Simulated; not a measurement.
# Surface and inner atoms of Rb: density of states

A free-standing slab of Rb with (211) faces, 8 atomic layers thick. Calculated with the PBEsol functional (a plane-wave cutoff of 420 eV and 12 × 12 × 1 k-points). Curves are smoothed (Gaussian, σ = 0.15 eV).

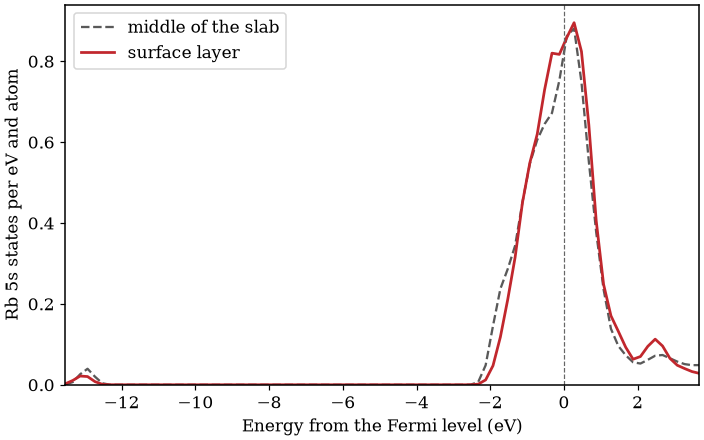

In the range drawn the filled Rb 5s states of a surface atom lie at −0.84 eV on average, those of an atom in the middle of the slab at −1.02 eV. At the Fermi level the two are alike to within a tenth.

So thin a slab has no true bulk in its middle.

Cost of the run (SCF, states at listed k-points, fields at the nuclei and DOS, PBEsol, Rb, 8 atoms, k-mesh 12×12×1, cutoff 420 eV): 2.8 min of wall time on 4 threads of Intel Xeon at 2.70GHz, shared host.
